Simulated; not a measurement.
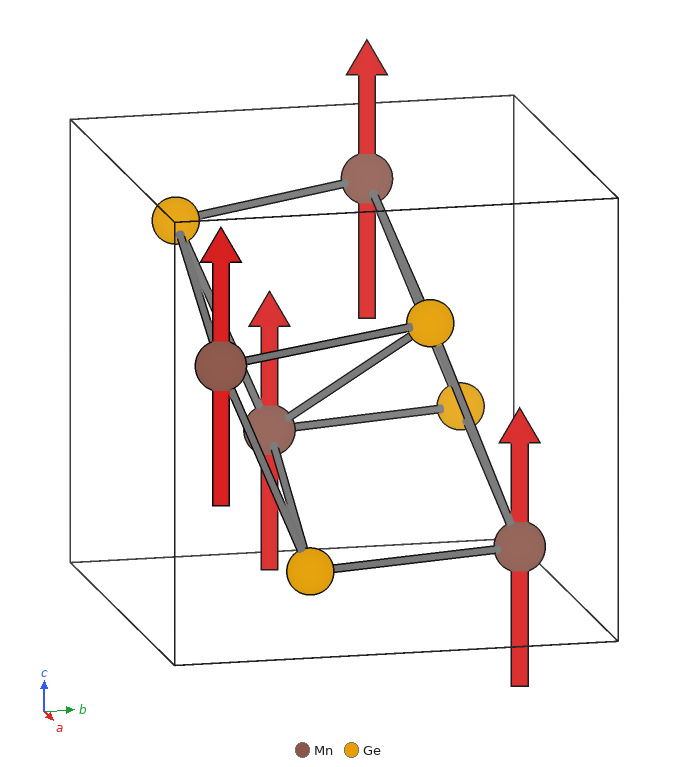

Crystal structure, ball-and-stick style, seen slightly off an axis. Lines trace the edges of the simulation cell. Arrows are the site magnetic moments above 0.25 μB; longer means larger, and red and blue are up and down (without spin-orbit coupling the axis itself is arbitrary).

This is the state reached for MnGe. Computational set-up: DFT PBE, scalar-relativistic, plane waves, PAW, a cutoff energy of 420 eV, an 8×8×8 k-point grid, Gaussian smearing of 0.2 eV, collinear spins.

Name the magnetic order and give the moments.

Ferromagnetic (within this cell). Site moments: 4 Mn +2.1 μB. The net spin moment of the whole cell is 7.9 μB, including what lies between the atoms and on sites without an arrow.

Provenance: a structure listed in the Materials Project. The picture shows the end point of a geometry optimisation with DFT PBE, scalar-relativistic, plane waves, PAW.

Timing: the PBE cell relaxation behind this (8 atoms in its input) took 5.7 min on one thread of Intel Xeon at 2.7 GHz, with a peak memory of 0.81 GiB. The host was shared, so the time is rough. The program was a development build.
